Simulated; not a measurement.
## Electron–phonon scattering in Cu3Au (Pm-3m)

Question: is the lattice of Cu3Au (Pm-3m) stable, and if so, what are its coupling constant and resistivity?

Program: an electronic-structure code. Level of theory: DFT PBE, scalar-relativistic, plane waves, PAW; PAW set soft_1. Results are calculated unless marked as measured.

### Step 1. The starting structure

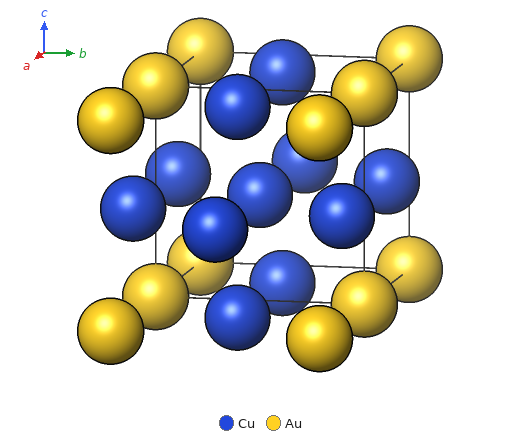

The starting structure, seen slightly off an axis (copper blue, gold yellow). 2×1×1 cells are drawn. Some periodic images of atoms are drawn too.

Structure file:

```cif
data_structure
_symmetry_space_group_name_H-M 'P 1'
_symmetry_Int_Tables_number 1
_cell_length_a 3.7400
_cell_length_b 3.7400
_cell_length_c 3.7400
_cell_angle_alpha 90.000
_cell_angle_beta 90.000
_cell_angle_gamma 90.000
_cell_volume 52.31
loop_
_atom_site_label
_atom_site_type_symbol
_atom_site_fract_x
_atom_site_fract_y
_atom_site_fract_z
_atom_site_occupancy
Cu1 Cu 0.00000 0.50000 0.50000 1
Cu2 Cu 0.50000 0.00000 0.50000 1
Cu3 Cu 0.50000 0.50000 0.00000 1
Au4 Au 0.00000 0.00000 0.00000 1
```

### Step 2. Relaxation

The structure is brought to rest under this functional.

input.yaml reads:

```yaml
crystal:
  lattice:
    - [3.74, 0.0, 0.0]
    - [0.0, 3.74, 0.0]
    - [0.0, 0.0, 3.74]
  atoms:
    - { symbol: Cu, position: [0.0, 0.5, 0.5] }
    - { symbol: Cu, position: [0.5, 0.0, 0.5] }
    - { symbol: Cu, position: [0.5, 0.5, 0.0] }
    - { symbol: Au, position: [0.0, 0.0, 0.0] }
kpoints:
  mp_grid: { grid: [8, 8, 8] }
hamiltonian:
  xc: pbe
  pseudopotentials: { kind: paw, paw: { folder: soft_1 } }
scf:
  occupations: { method: gaussian, width: 0.1 }
output:
  forces: true
  stress: true
  eigenvalues: true
relax:
  adjacent_minimum: "off"
  f_tol: 0.005
  max_steps: 80
  cell: { stress_tol: 0.05 }
```

Command:

```bash
$ dft run input.yaml --threads 4 --pin off --max-ram 12288MiB --backend cpu --events-out ev --progress --plain --runs-dir out
```

Numbers of over 12 decimals in the logs are rounded to 6 here.

Log:

```text
Engine: dft, x86_64-unknown-linux-gnu
Pseudopotentials: kind: paw
Pseudopotential: Cu, paw, valence charge 19, recommended cutoff 420 eV (normal), soft_1/Cu.paw
Pseudopotential: Au, paw, valence charge 19, recommended cutoff 420 eV (normal), soft_1/Au.paw
Functional definition: PBE
  parameter kappa = 0.804
  parameter beta = 0.066725
  exchange = pbe_x(kappa = kappa, mu = beta*pi^2/3)
  correlation = pbe_c(beta = beta)
Crystal: 4 atoms, lattice volume = 52.314 Å³
Basis set: ecut = 420 eV, 1021 PW (Γ), exchange–correlation on 50×50×50 points (8 copies of the dense FFT grid, shifted against one another)
Bands: 46, of which v1, the nominal top of the filled ones, is band 38 counted from 1 (37 counted from 0)
Symmetry: 48 space group operations
Space group: Pm-3m (ITA 221), of the structure as read, at distance tolerance 3.7e-5 Å
k-points: 35 of 512
Non-local potential: Cu, projectors of the file, l = 0: 3, l = 1: 2, l = 2: 3, l = 3: 1
Non-local potential: Au, projectors of the file, l = 0: 3, l = 1: 2, l = 2: 2, l = 3: 1
PAW form: soft (Blöchl's): semilocal exchange-correlation on the pseudo side does not see the compensation charge
PAW one-centre angular grid: Cu, 590 points (default); XC on 64 Gauss nodes
PAW one-centre angular grid: Au, 590 points (default); XC on 64 Gauss nodes
Initial density: superposition of atomic densities (chi_scale 0.1, normalization cell, long waves kept (reshape's long-wave potential 0.00 eV rms))
Initial wavefunctions: pseudopotential atomic-orbital guess
Functional: x = pbe(κ = 0.804, μ = 0.219515), c = pbe(β = 0.066725)
SCF iter   1: F=—  HF=-33032.453120 eV  |F-HF|=—  |Δ(HF+E_count)|=         —  Δρ=1.87e-1  dr2=3.10e1  ethr=3.10e-3  ⟨swp⟩=4.9  Hψ=5044  notcnv=0  defer=10
preconditioner: auto → Kerker (q_TF=auto, 2.904 Å⁻¹)  [metal: Δε(μ)=0.039 eV  Ē_g=10.399 eV  σ=0.100 eV  W_gap=0.22  n_scr=18 (ndim 8)  ℏωp=34.1 eV  f_vac=0.000  D(μ)=1.07/eV (n_scr^D=6)]
SCF iter   2: F=—  HF=-33028.834425 eV  |F-HF|=—  |Δ(HF+E_count)|=    3.62e0  Δρ=1.02e-1  dr2=1.01e1  ethr=3.10e-3  ⟨swp⟩=2.3  Hψ=2969  notcnv=0  defer=87
preconditioner: auto → Resta (q_TF=auto, 2.904 Å⁻¹)  ε∞=11.7  [insulator: Δε(μ)=0.151 eV  Ē_g=10.423 eV  σ=0.100 eV  W_gap=0.67  n_scr=18 (ndim 8)  ℏωp=34.1 eV  f_vac=0.000  D(μ)=0.66/eV (n_scr^D=0)  ε∞_Penn≈11.7]
SCF iter   3: F=—  HF=-33027.027093 eV  |F-HF|=—  |Δ(HF+E_count)|=    1.81e0  Δρ=2.28e-2  dr2=5.02e-1  ethr=3.10e-3  ⟨swp⟩=2.9  Hψ=2867  notcnv=0  defer=89
SCF iter   4: F=—  HF=-33026.912111 eV  |F-HF|=—  |Δ(HF+E_count)|=   1.15e-1  Δρ=1.52e-2  dr2=8.67e-2  ethr=6.61e-4  ⟨swp⟩=2.2  Hψ=2605  notcnv=0  defer=88
SCF iter   5: F=—  HF=-33026.895912 eV  |F-HF|=—  |Δ(HF+E_count)|=   1.62e-2  Δρ=3.65e-3  dr2=5.57e-3  ethr=1.14e-4  ⟨swp⟩=2.4  Hψ=2627  notcnv=0  defer=89
SCF iter   6: F=—  HF=-33026.893030 eV  |F-HF|=—  |Δ(HF+E_count)|=   2.88e-3  Δρ=1.35e-3  dr2=1.71e-3  ethr=7.32e-6  ⟨swp⟩=2.1  Hψ=2793  notcnv=0  defer=89
SCF iter   7: F=—  HF=-33026.892584 eV  |F-HF|=—  |Δ(HF+E_count)|=   4.46e-4  Δρ=4.09e-4  dr2=2.10e-4  ethr=2.25e-6  ⟨swp⟩=2.3  Hψ=2117  notcnv=0  defer=89
SCF iter   8: F=—  HF=-33026.892535 eV  |F-HF|=—  |Δ(HF+E_count)|=   4.94e-5  Δρ=8.09e-5  dr2=3.72e-6  ethr=2.76e-7  ⟨swp⟩=2.0  Hψ=2201  notcnv=0  defer=89
SCF iter   9: F=—  HF=-33026.892520 eV  |F-HF|=—  |Δ(HF+E_count)|=   1.47e-5  Δρ=2.65e-5  dr2=5.17e-7  ethr=4.89e-9  ⟨swp⟩=1.6  Hψ=1634  notcnv=0  defer=89
SCF iter  10: F=-33026.892520 eV  HF=-33026.892520 eV  |F-HF|=1.70e-9  |Δ(HF+E_count)|=   1.10e-7  Δρ=5.82e-6  dr2=1.37e-8  ethr=1.32e-10  ⟨swp⟩=9.9  Hψ=6852  notcnv=0
SCF 1 converged in 10 iterations: F = -33026.892520 eV  dr2 = 1.37e-8
  greatest PAW one-centre occupation: 1.000 electrons in one spin orbital (limit 2), on the Au atom at site 3 (counted from 0), in its partial waves of l = 0
relax step   1: F+E_penalty+E_count = -33026.89251979 eV  Δ(F+E_penalty+E_count) = +0.000e0 eV  max|allowed force component| = 2.651e-28 eV/Å  Δτ_max = 0.0000 Å  P = +5.228 GPa  Ω = 52.314 Å³  (10 SCF iters, dr2 threshold 1.00e-7 eV, accepted)
Crystal: 4 atoms, lattice volume = 53.838 Å³
Initial density: handed on by an earlier stage of this run
Initial wavefunctions: those handed on with the density
iter 1 solved again at ethr=2.35e-5 eV; its pass at ethr=3.10e-3 eV (dr2=1.79e-2 eV) is discarded
SCF iter   1: F=—  HF=-33026.924168 eV  |F-HF|=—  |Δ(HF+E_count)|=         —  Δρ=5.86e-3  dr2=1.82e-2  ethr=2.35e-5  ⟨swp⟩=1.3  Hψ=6602  notcnv=0
preconditioner: auto → Kerker (q_TF=auto, 2.890 Å⁻¹)  [metal: Δε(μ)=0.090 eV  Ē_g=10.357 eV  σ=0.100 eV  W_gap=0.46  n_scr=26 (ndim 8)  ℏωp=33.6 eV  f_vac=0.000  D(μ)=1.44/eV (n_scr^D=6)]
SCF iter   2: F=—  HF=-33026.920640 eV  |F-HF|=—  |Δ(HF+E_count)|=   3.53e-3  Δρ=2.27e-3  dr2=4.88e-3  ethr=2.35e-5  ⟨swp⟩=2.3  Hψ=2268  notcnv=0
SCF iter   3: F=—  HF=-33026.919568 eV  |F-HF|=—  |Δ(HF+E_count)|=   1.07e-3  Δρ=1.18e-3  dr2=9.58e-4  ethr=6.42e-6  ⟨swp⟩=2.1  Hψ=2011  notcnv=0
SCF iter   4: F=—  HF=-33026.919353 eV  |F-HF|=—  |Δ(HF+E_count)|=   2.16e-4  Δρ=4.77e-4  dr2=1.73e-4  ethr=1.26e-6  ⟨swp⟩=2.1  Hψ=2063  notcnv=0
SCF iter   5: F=—  HF=-33026.919286 eV  |F-HF|=—  |Δ(HF+E_count)|=   6.62e-5  Δρ=9.70e-5  dr2=9.58e-6  ethr=2.27e-7  ⟨swp⟩=2.0  Hψ=2227  notcnv=0
SCF iter   6: F=—  HF=-33026.919288 eV  |F-HF|=—  |Δ(HF+E_count)|=   1.85e-6  Δρ=4.97e-5  dr2=2.32e-6  ethr=1.26e-8  ⟨swp⟩=2.0  Hψ=2196  notcnv=0
SCF iter   7: F=—  HF=-33026.919288 eV  |F-HF|=—  |Δ(HF+E_count)|=   5.87e-7  Δρ=1.55e-5  dr2=1.29e-7  ethr=5.26e-10  ⟨swp⟩=2.6  Hψ=5680  notcnv=0
SCF iter   8: F=-33026.919288 eV  HF=-33026.919288 eV  |F-HF|=1.67e-8  |Δ(HF+E_count)|=   5.30e-8  Δρ=5.42e-6  dr2=1.91e-8  ethr=1.70e-10  ⟨swp⟩=3.1  Hψ=4506  notcnv=0
SCF 2 converged in 8 iterations: F = -33026.919288 eV  dr2 = 1.91e-8
relax step   2: F+E_penalty+E_count = -33026.91928766 eV  Δ(F+E_penalty+E_count) = -2.677e-2 eV  max|allowed force component| = 1.643e-29 eV/Å  Δτ_max = 0.0000 Å  P = +0.766 GPa  Ω = 53.838 Å³  energy of the carried Pulay correction = -1.126e-3 eV  (8 SCF iters, dr2 threshold 4.00e-7 eV, accepted)
Crystal: 4 atoms, lattice volume = 54.108 Å³
iter 1 solved again at ethr=5.93e-7 eV; its pass at ethr=3.10e-3 eV (dr2=4.51e-4 eV) is discarded
SCF iter   1: F=—  HF=-33026.919933 eV  |F-HF|=—  |Δ(HF+E_count)|=         —  Δρ=1.02e-3  dr2=5.55e-4  ethr=5.93e-7  ⟨swp⟩=2.2  Hψ=6369  notcnv=0
preconditioner: auto → Kerker (q_TF=auto, 2.887 Å⁻¹)  [metal: Δε(μ)=0.080 eV  Ē_g=10.289 eV  σ=0.100 eV  W_gap=0.41  n_scr=26 (ndim 8)  ℏωp=33.5 eV  f_vac=0.000  D(μ)=1.50/eV (n_scr^D=6)]
SCF iter   2: F=—  HF=-33026.919829 eV  |F-HF|=—  |Δ(HF+E_count)|=   1.04e-4  Δρ=3.92e-4  dr2=1.47e-4  ethr=5.93e-7  ⟨swp⟩=2.4  Hψ=2143  notcnv=0
SCF iter   3: F=—  HF=-33026.919786 eV  |F-HF|=—  |Δ(HF+E_count)|=   4.26e-5  Δρ=2.06e-4  dr2=3.00e-5  ethr=1.94e-7  ⟨swp⟩=2.1  Hψ=1974  notcnv=0
SCF iter   4: F=—  HF=-33026.919780 eV  |F-HF|=—  |Δ(HF+E_count)|=   6.81e-6  Δρ=8.23e-5  dr2=5.33e-6  ethr=3.95e-8  ⟨swp⟩=2.1  Hψ=2047  notcnv=0
iter 5 did not close the SCF: its close was put off for the readings that it lacked (scf_convergence_deferred on its scf_iter line)
SCF iter   5: F=-33026.919778 eV  HF=-33026.919778 eV  |F-HF|=1.49e-7  |Δ(HF+E_count)|=   1.39e-6  Δρ=1.72e-5  dr2=2.96e-7  ethr=7.02e-9  ⟨swp⟩=2.1  Hψ=2235  notcnv=0
SCF iter   6: F=-33026.919778 eV  HF=-33026.919778 eV  |F-HF|=5.89e-8  |Δ(HF+E_count)|=   5.09e-8  Δρ=8.53e-6  dr2=7.08e-8  ethr=3.89e-10  ⟨swp⟩=2.1  Hψ=5342  notcnv=0
SCF 3 converged in 6 iterations: F = -33026.919778 eV  dr2 = 7.08e-8
relax step   3: F+E_penalty+E_count = -33026.91977816 eV  Δ(F+E_penalty+E_count) = -4.905e-4 eV  max|allowed force component| = 2.235e-29 eV/Å  Δτ_max = 0.0000 Å  P = +0.051 GPa  Ω = 54.108 Å³  energy of the carried Pulay correction = -1.322e-3 eV  (6 SCF iters, dr2 threshold 4.00e-7 eV, accepted)
[...]
relax step   4: F+E_penalty+E_count = -33026.91976720 eV  Δ(F+E_penalty+E_count) = +1.096e-5 eV  max|allowed force component| = 5.703e-30 eV/Å  Δτ_max = 0.0000 Å  P = +0.001 GPa  Ω = 54.128 Å³  energy of the carried Pulay correction = -1.337e-3 eV  (6 SCF iters, dr2 threshold 6.61e-9 eV, accepted)
Basis set: ecut = 420 eV, 1021 PW (Γ), exchange–correlation on 54×54×54 points (8 copies of the dense FFT grid, shifted against one another)
Initial wavefunctions: pseudopotential atomic-orbital guess (no wavefunctions were taken with the density)
iter 1 solved again at ethr=2.44e-8 eV; its pass at ethr=3.10e-3 eV (dr2=1.85e-5 eV) is discarded
SCF iter   1: F=—  HF=-33026.920501 eV  |F-HF|=—  |Δ(HF+E_count)|=         —  Δρ=5.67e-4  dr2=4.38e-6  ethr=2.44e-8  ⟨swp⟩=3.0  Hψ=9396  notcnv=0
SCF iter   2: F=—  HF=-33026.920867 eV  |F-HF|=—  |Δ(HF+E_count)|=   3.66e-4  Δρ=3.17e-4  dr2=6.55e-6  ethr=5.76e-9  ⟨swp⟩=2.1  Hψ=2614  notcnv=0
SCF iter   3: F=—  HF=-33026.920999 eV  |F-HF|=—  |Δ(HF+E_count)|=   1.32e-4  Δρ=5.68e-5  dr2=4.00e-7  ethr=5.76e-9  ⟨swp⟩=2.0  Hψ=2151  notcnv=0
SCF iter   4: F=—  HF=-33026.921000 eV  |F-HF|=—  |Δ(HF+E_count)|=   1.01e-6  Δρ=1.31e-5  dr2=3.03e-8  ethr=5.26e-10  ⟨swp⟩=2.0  Hψ=2942  notcnv=0
SCF iter   5: F=—  HF=-33026.921000 eV  |F-HF|=—  |Δ(HF+E_count)|=   2.35e-7  Δρ=4.87e-6  dr2=2.07e-9  ethr=3.99e-11  ⟨swp⟩=2.0  Hψ=2380  notcnv=0
SCF iter   6: F=—  HF=-33026.921000 eV  |F-HF|=—  |Δ(HF+E_count)|=   2.59e-8  Δρ=5.15e-7  dr2=7.40e-11  ethr=2.73e-12  ⟨swp⟩=2.0  Hψ=2940  notcnv=0
SCF iter   7: F=-33026.921000 eV  HF=-33026.921000 eV  |F-HF|=7.28e-12  |Δ(HF+E_count)|=  2.33e-10  Δρ=9.53e-8  dr2=1.00e-11  ethr=1.00e-12  ⟨swp⟩=4.1  Hψ=4844  notcnv=0
SCF 5 converged in 7 iterations: F = -33026.921000 eV  dr2 = 1.00e-11
relax step   5: F+E_penalty+E_count = -33026.92100043 eV  Δ(F+E_penalty+E_count) = -1.233e-3 eV  max|allowed force component| = 1.841e-29 eV/Å  Δτ_max = 0.0000 Å  P = -0.025 GPa  Ω = 54.128 Å³  stress off target by 2.49e-2 GPa  SCF on the basis re-selected at this cell (its energy is not comparable with the rows above)  (7 SCF iters)
basis re-selected at this cell: Δ(F+E_penalty+E_count) = -1.233e-3 eV, ΔP = -0.025 GPa vs the last step (what re-selecting the basis moved, of the pressure what is left beyond the Pulay correction that the steps carried, after the strain that the cell walked since its last selection, with what the two solves' SCF thresholds leave and, on support functions, any second-order correction that the steps lacked; it is no measure of the basis error at this ecutwfc). The dense FFT grid was sized anew with the basis: this SCF ran on 27×27×27 points, the steps before it on 25×25×25, so part of this shift can come from that change (see relax.cell in the input reference). [rest of the remark cut]
SCF converged after 7 iterations
Free energy (F): -33026.921000 eV
Harris-Foulkes:  -33026.921000 eV  (|F-HF|=7.28e-12)
Internal energy: -33026.913431 eV  (E = F + TS)
E sigma→0 (E₀):  -33026.917216 eV
Entropy (-TS):   -0.007570 eV (-1.892 meV/atom)
Fermi energy:    17.193106 eV
--- Per-component energies (eV) ---
  E_band       = -1326.930435
  E_kinetic    = 1358.786559
  E_local      = -15610.169188  (includes V_loc(G=0)·N_el)
  E_nonlocal   = 2775.196919
  E_hartree    = 6652.167746
  E_xc         = -421.084586
  E_vxc        = -527.184334  (∫ρ·V_xc dr)
  E_paw        = -15180.708659  (= ΣΔE_a)
  E_vpaw       = -2627.900313  (= ΣTr[D̂ρ^β])
  E_aug_tail   = 0.004591  (compensation charges beyond the density's cutoff)
  E_ewald      = -12601.106812
  E_smearing   = -0.007570  (= −TS)
  E_closure    = -0.000000  (closes the sum)
  Σ components = -33026.921000   (vs F -33026.921000, Δ=0.00e0)
--- Forces (eV/Å), atoms counted from 1 ---
  atom   1  Cu     0.00000000    -0.00000000     0.00000000
  atom   2  Cu     0.00000000     0.00000000     0.00000000
  atom   3  Cu     0.00000000    -0.00000000     0.00000000
  atom   4  Au     0.00000000     0.00000000     0.00000000
  max |Σ_I F_I| component: 4.42e-29 eV/Å
--- Stress (GPa, compression-positive) ---
       -0.024934       0.000000      -0.000000
        0.000000      -0.024934       0.000000
       -0.000000       0.000000      -0.024934
  P = ⅓ Tr σ = -0.0249 GPa (-0.249 kbar)
--- Band table (eV; the first three rows and the last of 35) ---
  k-point 0: bands = [... 34 lower, 15.7822, 15.7822, 15.7822, 18.3954, 18.3954, 18.3954, 22.9365, 24.4035, ... 4 higher]
  k-point 1: bands = [... 34 lower, 15.6302, 15.6650, 15.7820, 17.3932, 18.9304, 18.9304, 23.3245, 24.3467, ... 4 higher]
  k-point 2: bands = [... 34 lower, 15.4520, 15.6652, 15.7332, 15.7816, 20.1025, 20.1025, 23.6547, 24.1957, ... 4 higher]
  k-point 34: bands = [... 34 lower, 15.5805, 15.5805, 16.1112, 16.1398, 16.1398, 16.1398, 19.4930, 21.0935, ... 4 higher]
--- Relaxed structure (4 steps of the walk, 4 accepted, 1 SCFs on fresh bases) ---
  F+E_penalty+E_count = -33026.92100043 eV   max|allowed force component| = 1.841e-29 eV/Å   (the final SCF, on the basis selected at the relaxed cell)
  cell:  # Å, volume = 54.1277 Å³
    - [3.782741, 0, 0]
    - [0, 3.782741, 0]
    - [0, 0.0, 3.782741]
  atoms:
    - { symbol: Cu, position: [0, 0.5, 0.5] }
    - { symbol: Cu, position: [0.5, 0, 0.5] }
    - { symbol: Cu, position: [0.5, 0.5, 0] }
    - { symbol: Au, position: [0, 0, 0] }
```

Run time: 6.1 s. Hardware: 4 threads of Intel Xeon Platinum 8488C (Sapphire Rapids), shared host; peak memory 0.57 GiB; 22 s of CPU time.

The steps of the relaxation:

| step | energy less that of the first step (eV) | largest force component (eV/Å) | pressure (GPa) | volume (Å³) |
| --- | --- | --- | --- | --- |
| 1 | 0.0000 | 0.0000 | 5.23 | 52.31 |
| 2 | -0.0268 | 0.0000 | 0.77 | 53.84 |
| 3 | -0.0273 | 0.0000 | 0.05 | 54.11 |
| 4 | -0.0272 | 0.0000 | 0.00 | 54.13 |
| 5* | -0.0285 | 0.0000 | -0.02 | 54.13 |

Relaxation steps marked * repeat the geometry before them on a plane-wave basis chosen anew for their cell, so energy and pressure can jump there.

Forces are held to the 48 operations that the run works with; a distortion that breaks them can't arise in this run.

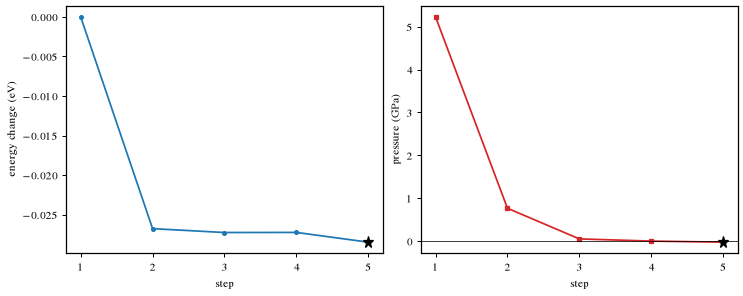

Energy and pressure along the relaxation. Stars mark steps on a basis chosen anew.

| conventional cell, symmetrised | before | after | change |
| --- | --- | --- | --- |
| a (Å) | 3.740 | 3.783 | +1.1 % |
| b (Å) | 3.740 | 3.783 | +1.1 % |
| c (Å) | 3.740 | 3.783 | +1.1 % |
| volume (Å³/atom) | 13.08 | 13.53 | +3.5 % |

The relaxed structure:

```xyz
4
Lattice="3.7827 0.0000 0.0000 0.0000 3.7827 0.0000 0.0000 0.0000 3.7827" Properties=species:S:1:pos:R:3 pbc="T T T"
Cu    0.0000    1.8914    1.8914
Cu    1.8914    0.0000    1.8914
Cu    1.8914    1.8914    0.0000
Au    0.0000    0.0000    0.0000
```

This step gave:

- pressure: -0.02493 GPa
- volume per atom: 13.53 Å³/atom
- metallic on mesh: yes
- gap on the k-mesh: 0 eV

The largest force is now zero by symmetry and the largest stress component 0.025 GPa, small enough for phonons.

[end of part 1 of 3]

[Logs are printed without paths, hosts, clocks, repeated set-up lines and the standing remarks that a program may print on its own settings, such as how far it seeks lower states.]

[Hosts, paths, dates, database ids (printed as entryN), source tags and the programs' standing remarks are cut or masked in the printed files.]
